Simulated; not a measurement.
# ScB2: energies, forces and stress near the listed structure

How do energy, forces, pressure and gap of ScB2 change under further strains and shifts, distortions that keep the symmetry, other functionals? Each case is one self-consistent run.

Computed with an electronic-structure code (DFT PBEsol, scalar-relativistic, plane waves, PAW, unless a step's input says otherwise).

2 further runs of the same task are left out: 1 that didn't finish, 1 set aside as unsound or not needed.

### Step 1. The starting structure

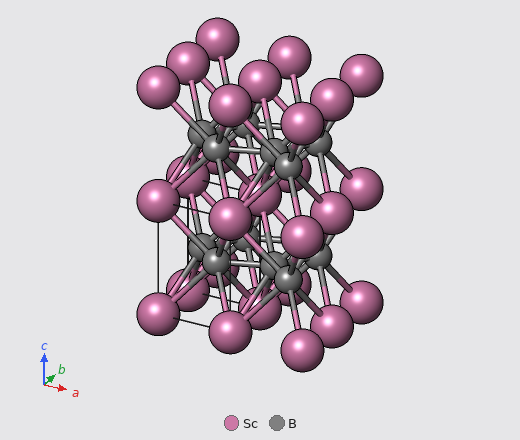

The starting structure, seen slightly off an axis (scandium pink, boron grey). 2×2×2 cells are drawn. Atoms on the faces are drawn again on the opposite ones.

Structure file:

```xyz
3
Lattice="3.1500 0.0000 0.0000 -1.5750 2.7280 0.0000 0.0000 0.0000 3.5200" Properties=species:S:1:pos:R:3 pbc="T T T"
Sc    0.0000    0.0000    0.0000
B     0.0000    1.8187    1.7600
B     1.5750    0.9093    1.7600
```

The structure comes from the Crystallography Open Database.

### Step 2. Another functional, on a distorted cell: PBE

What differs from the listed cell: strain xx, yy, zz, yz, xz, xy = +4.9, +4.9, +4.9, +0.0, +0.0, +0.0 %.

Contents of input.yaml:

```yaml
crystal:
  lattice:
    - [3.30444449, 0.0, 0.0]
    - [-1.6522222451, 2.8617328738, 0.0]
    - [0.0, 0.0, 3.6925856]
  atoms:
    - { symbol: Sc, position: [0.0, 0.0, 0.0] }
    - { symbol: B, position: [0.3333333333, 0.6666666667, 0.5] }
    - { symbol: B, position: [0.6666666667, 0.3333333333, 0.5] }
basis:
  ecutwfc: 420
kpoints:
  mp_grid: { grid: [15, 15, 12] }
hamiltonian:
  xc: pbe
scf:
  occupations: { method: gaussian, width: 0.1 }
output:
  forces: true
  stress: true
  eigenvalues: true
  write_density: true
  write_potential: true
  elf: true
  volumetric_format: npy
```

On the command line:

```bash
> dft run input.yaml --threads 1 --pin off --max-ram 1331MiB --backend cpu --events-out ev --progress --plain --runs-dir out
```

The log of the run, cut to the lines that bear on the results:

```text
Warning: RAYON_NUM_THREADS=1 ignored (pool sized by the plan → 1); use --threads N
[...]
Pseudopotentials: kind: paw
Pseudopotential: Sc, paw, valence charge 11, recommended cutoff 420 eV (normal), Sc.paw
Pseudopotential: B, paw, valence charge 3, recommended cutoff 420 eV (normal), B.paw
Functional definition: PBE
[...]
Crystal: 3 atoms, lattice volume = 34.919 Å³
Basis set: ecut = 420 eV, 709 PW (Γ), exchange–correlation on 48×48×50 points (8 copies of the dense FFT grid, shifted against one another)
Bands: 13, of which v1, the nominal top of the filled ones, is band 9 counted from 1 (8 counted from 0)
Symmetry: 24 space group operations
Space group: P6/mmm (ITA 191), of the structure as read, at distance tolerance 3.3e-5 Å
k-points: 189 of 2700
[...]
SCF iter   1: F=—  HF=-2449.808662 eV  |F-HF|=—  |Δ(HF+E_count)|=         —  Δρ=1.45e-3  dr2=1.56e-3  ethr=1.77e-3  ⟨swp⟩=4.2  Hψ=11793  notcnv=0
[...]
SCF iter   6: F=-2449.807992 eV  HF=-2449.807992 eV  |F-HF|=6.41e-11  |Δ(HF+E_count)|=   2.76e-9  Δρ=7.57e-7  dr2=6.41e-11  ethr=2.84e-11  ⟨swp⟩=4.4  Hψ=11485  notcnv=0
[...]
SCF converged after 6 iterations
Free energy (F): -2449.807992 eV
[...]
E sigma→0 (E₀):  -2449.805368 eV
Entropy (-TS):   -0.005248 eV (-1.749 meV/atom)
Fermi energy:    10.304973 eV
[...]
--- Forces (eV/Å), atoms counted from 1 ---
  atom   1  Sc     0.00000000     0.00000000     0.00000000
  atom   2  B      0.00000000    -0.00000000     0.00000000
  atom   3  B     -0.00000000     0.00000000     0.00000000
[...]
--- Stress (GPa, compression-positive) ---
      -23.204681      -0.000000       0.000000
       -0.000000     -23.204681       0.000000
        0.000000       0.000000     -17.961784
  P = ⅓ Tr σ = -21.4570 GPa (-214.570 kbar)
--- Band table (eV; the first three rows and the last of 189) ---
  k-point 0: bands = ["-38.6326", "-17.3069", "-17.0957", "-17.0957", "-0.7269", "8.6479", "9.4332", "9.4332", "9.9095", "13.6865", "13.6865", "14.3492", "14.3492"]
[...]
```

Wall time 6.5 s (1 thread of an Arm CPU, shared host); peak memory 0.35 GiB.

### Step 3. A change within a subgroup

The change: strain xx, yy, zz, yz, xz, xy = +3.6, +3.6, -2.4, +0.0, +0.0, +0.0 %; atoms moved by 0.10 Å root mean square, at most 0.12 Å.

Contents of input.yaml:

```yaml
crystal:
  lattice:
    - [3.2640929902, 0.0, 0.0]
    - [-1.6320464951, 2.8267874498, 0.0]
    - [0.0, 0.0, 3.4362944]
  atoms:
    - { symbol: Sc, position: [0.0, 0.0, 0.0] }
    - { symbol: B, position: [0.3333333333, 0.6666666667, 0.5347938884] }
    - { symbol: B, position: [0.6666666667, 0.3333333333, 0.4652061116] }
basis:
  ecutwfc: 420
kpoints:
  mp_grid: { grid: [15, 15, 10] }
hamiltonian:
  xc: pbesol
scf:
  occupations: { method: gaussian, width: 0.1 }
output:
  forces: true
  stress: true
  eigenvalues: true
```

On the command line:

```bash
> dft run input.yaml --threads 1 --pin off --max-ram 1331MiB --backend cpu --events-out ev --progress --plain --runs-dir out
```

The log of the run, cut to the lines that bear on the results:

```text
Warning: RAYON_NUM_THREADS=1 ignored (pool sized by the plan → 1); use --threads N
[...]
Pseudopotentials: kind: paw
Pseudopotential: Sc, paw, valence charge 11, recommended cutoff 420 eV (normal), Sc.paw
Pseudopotential: B, paw, valence charge 3, recommended cutoff 420 eV (normal), B.paw
Functional definition: PBEsol
[...]
Crystal: 3 atoms, lattice volume = 31.706 Å³
Basis set: ecut = 420 eV, 635 PW (Γ), exchange–correlation on 48×48×48 points (8 copies of the dense FFT grid, shifted against one another)
Bands: 13, of which v1, the nominal top of the filled ones, is band 9 counted from 1 (8 counted from 0)
Symmetry: 12 space group operations
Space group: P-3m1 (ITA 164), of the structure as read, at distance tolerance 3.2e-5 Å
k-points: 238 of 2250
[...]
SCF iter   1: F=—  HF=-2419.024140 eV  |F-HF|=—  |Δ(HF+E_count)|=         —  Δρ=4.07e-3  dr2=4.61e-3  ethr=1.77e-3  ⟨swp⟩=4.2  Hψ=14994  notcnv=0
[...]
SCF iter   6: F=-2419.022016 eV  HF=-2419.022016 eV  |F-HF|=1.73e-11  |Δ(HF+E_count)|=   3.46e-9  Δρ=6.78e-7  dr2=1.04e-10  ethr=4.47e-11  ⟨swp⟩=2.8  Hψ=10257  notcnv=0
[...]
SCF converged after 6 iterations
Free energy (F): -2419.022016 eV
[...]
E sigma→0 (E₀):  -2419.019642 eV
Entropy (-TS):   -0.004748 eV (-1.583 meV/atom)
Fermi energy:    11.316939 eV
[...]
--- Forces (eV/Å), atoms counted from 1 ---
  atom   1  Sc     0.00000000    -0.00000000     0.00000000
  atom   2  B     -0.00000000    -0.00000000    -1.58421927
  atom   3  B      0.00000000     0.00000000     1.58421927
[...]
--- Stress (GPa, compression-positive) ---
      -18.642885      -0.000000       0.000000
       -0.000000     -18.642885       0.000000
        0.000000      -0.000000      -0.869816
  P = ⅓ Tr σ = -12.7185 GPa (-127.185 kbar)
--- Band table (eV; the first three rows and the last of 238) ---
  k-point 0: bands = ["-36.7684", "-15.5718", "-15.3399", "-15.3399", "0.0543", "10.1533", "10.1533", "10.3871", "11.0109", "15.2405", "15.2405", "16.4353", "16.4353"]
[...]
```

Run time: 5.5 s. Hardware: 1 thread of an Arm CPU, shared host; peak memory 0.37 GiB.

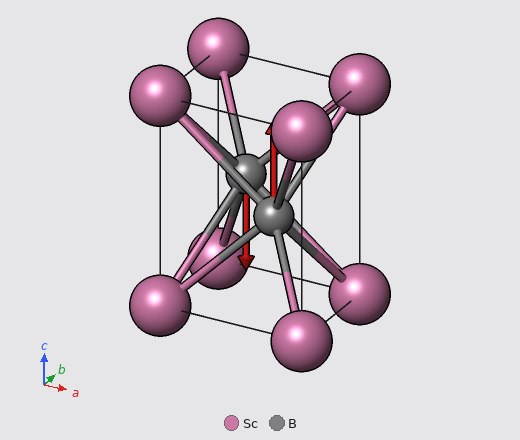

The distorted cell with the forces as red arrows; the longest stands for 1.58 eV/Å.

### Step 4. A distortion of lower symmetry

The change: strain xx, yy, zz, yz, xz, xy = -2.8, +4.1, +6.5, +0.0, +0.0, +6.0 %; atoms moved by 0.25 Å root mean square, at most 0.33 Å.

Contents of input.yaml:

```yaml
crystal:
  lattice:
    - [3.0616424908, 0.1889999994, 0.0]
    - [-1.3671424446, 2.7459546299, 0.0]
    - [0.0, 0.0, 3.750208]
  atoms:
    - { symbol: Sc, position: [0.048922746, -0.048922746, 0.0] }
    - { symbol: B, position: [0.2720707154, 0.7279292846, 0.5] }
    - { symbol: B, position: [0.6790065386, 0.3209934614, 0.5] }
basis:
  ecutwfc: 420
kpoints:
  mp_grid: { grid: [14, 14, 10] }
hamiltonian:
  xc: pbesol
scf:
  occupations: { method: gaussian, width: 0.1 }
output:
  forces: true
  stress: true
  eigenvalues: true
  write_density: true
  write_potential: true
  elf: true
  volumetric_format: npy
```

On the command line:

```bash
> dft run input.yaml --threads 1 --pin off --max-ram 1331MiB --backend cpu --events-out ev --progress --plain --runs-dir out
```

The log of the run, cut to the lines that bear on the results:

```text
Warning: crystal.lattice, of which some number shows no typed digit to judge by, misses the space group found at crystal.symmetry.tolerance 1.0e-5 by more than rounding, which is why this is a warning: the operation that it misses by the most changes a squared length by the fraction [...]
Warning: RAYON_NUM_THREADS=1 ignored (pool sized by the plan → 1); use --threads N
[...]
Pseudopotentials: kind: paw
Pseudopotential: Sc, paw, valence charge 11, recommended cutoff 420 eV (normal), Sc.paw
Pseudopotential: B, paw, valence charge 3, recommended cutoff 420 eV (normal), B.paw
Functional definition: PBEsol
[...]
Crystal: 3 atoms, lattice volume = 32.498 Å³
Basis set: ecut = 420 eV, 625 PW (Γ), exchange–correlation on 48×48×54 points (8 copies of the dense FFT grid, shifted against one another)
Bands: 13, of which v1, the nominal top of the filled ones, is band 9 counted from 1 (8 counted from 0)
Symmetry: 4 space group operations
Space group: Amm2 (ITA 38), of the structure as read, at distance tolerance 3.2e-5 Å
k-points: 342 of 1960 (time reversal used)
[...]
SCF iter   1: F=—  HF=-2417.709090 eV  |F-HF|=—  |Δ(HF+E_count)|=         —  Δρ=6.56e-3  dr2=2.73e-2  ethr=1.77e-3  ⟨swp⟩=4.3  Hψ=22098  notcnv=0
[...]
SCF iter   6: F=-2417.701417 eV  HF=-2417.701417 eV  |F-HF|=4.27e-9  |Δ(HF+E_count)|=   3.78e-8  Δρ=6.06e-6  dr2=8.09e-9  ethr=5.88e-10  ⟨swp⟩=8.5  Hψ=26641  notcnv=0
[...]
SCF converged after 6 iterations
Free energy (F): -2417.701417 eV
[...]
E sigma→0 (E₀):  -2417.699395 eV
Entropy (-TS):   -0.004044 eV (-1.348 meV/atom)
Fermi energy:    11.316800 eV
[...]
--- Forces (eV/Å), atoms counted from 1 ---
  atom   1  Sc    -2.43927421     1.40831542    -0.00000000
  atom   2  B      3.65642644    -2.11103849     0.00000000
  atom   3  B     -1.21715296     0.70272349    -0.00000000
[...]
--- Stress (GPa, compression-positive) ---
        1.142138     -19.868725       0.000000
      -19.868725     -21.800295       0.000000
        0.000000       0.000000       3.516760
  P = ⅓ Tr σ = -5.7138 GPa (-57.138 kbar)
--- Band table (eV; the first three rows and the last of 342) ---
  k-point 0: bands = ["-37.0765", "-15.9501", "-15.6079", "-15.5954", "-0.4046", "8.7218", "8.9272", "9.8778", "12.9237", "13.9948", "14.3882", "14.9126", "15.2494"]
[...]
```

It took 21 s on 1 thread of an Arm CPU, shared host; peak memory 0.44 GiB.

### Step 5. A distortion of lower symmetry

Against the listed cell: strain xx, yy, zz, yz, xz, xy = +0.5, +3.2, +9.9, -6.0, -1.7, -5.7 %; atoms moved by 0.25 Å root mean square, at most 0.31 Å.

Contents of input.yaml:

```yaml
crystal:
  lattice:
    - [3.1642064905, -0.1799594995, -0.0520379998]
    - [-1.7379527435, 2.9057188805, -0.1376598009]
    - [-0.0581504, -0.2112, 3.8670368]
  atoms:
    - { symbol: Sc, position: [0.0, 0.0, 0.0] }
    - { symbol: B, position: [0.3238117218, 0.654736095, 0.5864333414] }
    - { symbol: B, position: [0.6761882782, 0.345263905, 0.4135666586] }
basis:
  ecutwfc: 420
kpoints:
  mp_grid: { grid: [14, 14, 10] }
hamiltonian:
  xc: pbesol
scf:
  occupations: { method: gaussian, width: 0.1 }
output:
  forces: true
  stress: true
  eigenvalues: true
```

On the command line:

```bash
> dft run input.yaml --threads 1 --pin off --max-ram 1331MiB --backend cpu --events-out ev --progress --plain --runs-dir out
```

The log of the run, cut to the lines that bear on the results:

```text
Warning: RAYON_NUM_THREADS=1 ignored (pool sized by the plan → 1); use --threads N
[...]
Pseudopotentials: kind: paw
Pseudopotential: Sc, paw, valence charge 11, recommended cutoff 420 eV (normal), Sc.paw
Pseudopotential: B, paw, valence charge 3, recommended cutoff 420 eV (normal), B.paw
Functional definition: PBEsol
[...]
Crystal: 3 atoms, lattice volume = 34.224 Å³
Basis set: ecut = 420 eV, 677 PW (Γ), exchange–correlation on 48×48×54 points (8 copies of the dense FFT grid, shifted against one another)
Bands: 13, of which v1, the nominal top of the filled ones, is band 9 counted from 1 (8 counted from 0)
Symmetry: 2 space group operations
Space group: P-1 (ITA 2), of the structure as read, at distance tolerance 3.2e-5 Å
k-points: 984 of 1960
[...]
SCF iter   1: F=—  HF=-2417.366024 eV  |F-HF|=—  |Δ(HF+E_count)|=         —  Δρ=5.18e-3  dr2=1.08e-2  ethr=1.77e-3  ⟨swp⟩=4.2  Hψ=63772  notcnv=0
[...]
SCF iter   6: F=-2417.362764 eV  HF=-2417.362764 eV  |F-HF|=6.03e-10  |Δ(HF+E_count)|=   3.09e-8  Δρ=2.55e-6  dr2=1.64e-9  ethr=5.88e-10  ⟨swp⟩=4.9  Hψ=43190  notcnv=0
[...]
SCF converged after 6 iterations
Free energy (F): -2417.362764 eV
[...]
E sigma→0 (E₀):  -2417.359743 eV
Entropy (-TS):   -0.006043 eV (-2.014 meV/atom)
Fermi energy:    10.182900 eV
[...]
--- Forces (eV/Å), atoms counted from 1 ---
  atom   1  Sc     0.00000000     0.00000000     0.00000000
  atom   2  B     -0.12643762    -0.62805802    -3.33593490
  atom   3  B      0.12643762     0.62805802     3.33593490
[...]
--- Stress (GPa, compression-positive) ---
        2.494151      16.361791      10.145568
       16.361790     -10.600805       9.762408
       10.145567       9.762409     -21.768022
  P = ⅓ Tr σ = -9.9582 GPa (-99.582 kbar)
--- Band table (eV; the first three rows and the last of 984) ---
  k-point 0: bands = ["-37.9900", "-16.8105", "-16.5771", "-16.4825", "-0.5815", "8.5203", "8.8928", "9.5365", "10.5014", "13.7165", "13.8807", "15.0438", "15.1971"]
[...]
```

It took 24 s on 1 thread of an Arm CPU, shared host; peak memory 0.66 GiB.

(Part 1 of 2 ends here.)
